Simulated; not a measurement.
# How the atoms sit in TlBr

TlBr (space group Cmcm, No. 63), with a = 4.273 Å, b = 11.880 Å and c = 4.729 Å. The picture shows the structure after relaxing cell and atoms with LDA.

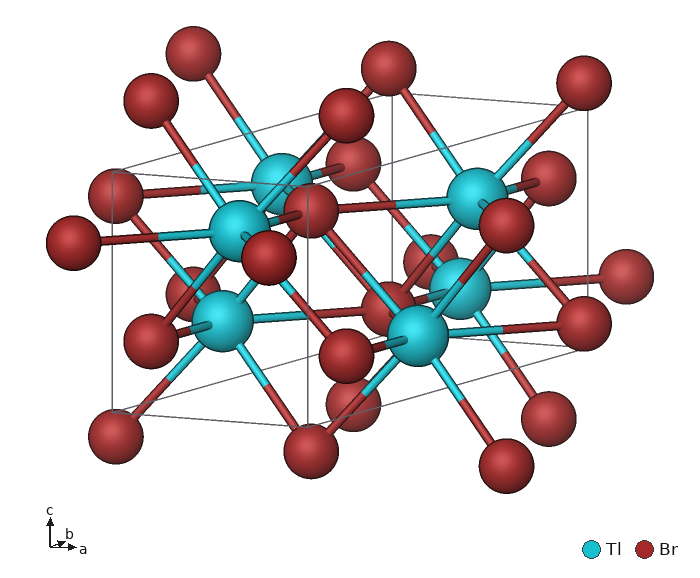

Thin lines mark the conventional cell. Atoms beyond the cell are drawn where they complete the neighbours of those inside.

Around each Tl lie seven Br, five at 3.04–3.21 Å and two at 3.60 Å. Each Br is bound to seven Tl. Taken together, the bonds run through the whole crystal in three dimensions.

The conventional cell holds 4 formula units in 240.1 Å³, which makes a density of 7.87 g/cm³. This is not the usual form of TlBr, which has the space group Pm3̄m.

Measured cost: 16 s on 4 threads of Arm Neoverse V2, shared host (cell relaxation, LDA, TlBr, 4 atoms, k-mesh 8×8×6, cutoff 420 eV).
